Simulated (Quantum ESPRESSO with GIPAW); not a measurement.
# Reading a 19F spectrum of K2MgF4

A crystal of composition K2MgF4 (one database entry, not always the ambient form) has the 19F spectrum and parameters below, calculated by GIPAW (PBEsol; shifts against CFCl3, scatter of the reference line 7 ppm; spans on the shift scale).

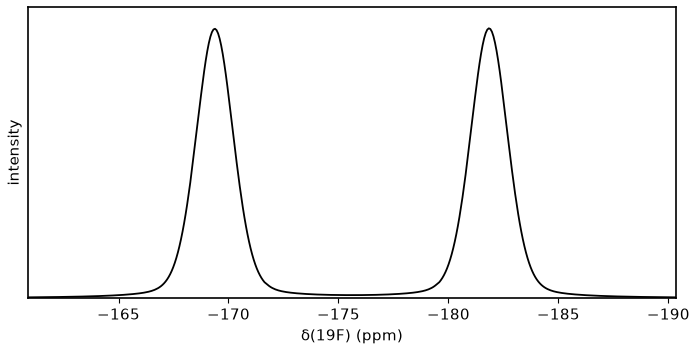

Simulated spectrum: 19F MAS at 30 kHz, 9.4 T (376.7 MHz), lines broadened by 2 ppm; rigid lattice, with dipolar and J couplings left out. Lines over 1.5 % of the strongest (ppm: area): -169.4: 1.00, -181.8: 1.00.

```tsv
line	δ_iso (ppm)	relative area	span (ppm)	skew
A	-169.4	1	12.9	1.00
B	-181.8	1	1.0	-0.41
```

What coordination and symmetry does each F site have?

A: skew ±1 point to an axis of order three or more. F(1) lies on an axis of order three or more, which demands an axial or isotropic tensor. The structure behind these values (space group I4/mmm; other structures could give like values):

```tsv
line	surroundings	neighbours	bonds (Å)	site symmetry
A	bound to MgK5	6	2.01 to 2.80	4mm
B	bound to Mg2K4	6	1.98 to 2.77	mmm
```

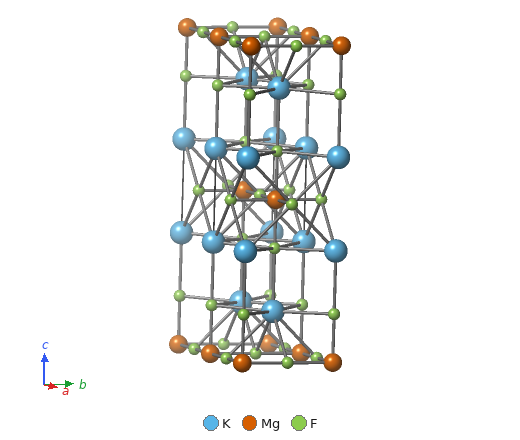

The structure (potassium blue, magnesium orange, fluorine green). 2×1×1 conventional cells are drawn. Some periodic images of atoms are drawn too.

Measured cost of this study's runs, whether or not they are used above (PBEsol, K2MgF4, 7 atoms, k-mesh 5×5×5, cutoff 65 Ry), all on 4 MPI ranks of Arm Neoverse V2, shared host:

| program | run | wall time |
| --- | --- | --- |
| Quantum ESPRESSO's pw.x | SCF | 53 s |
| Quantum ESPRESSO's gipaw.x | NMR shieldings | 14 min |

Each time is that of one step. Some steps read the files of earlier runs, which need not all be listed here.

[Banner, clock, file and message-heading lines were taken out of the pw.x and gipaw.x logs.]

[Logs are printed without paths, hosts, clocks, repeated set-up lines and the standing remarks that a program may print on its own settings, such as how far it seeks lower states.]

[Hosts, paths, dates, database ids (printed as entryN), source tags and the programs' standing remarks are cut or masked in the printed files.]

[This study's Quantum ESPRESSO runs used a patched development version (8.0dev).]
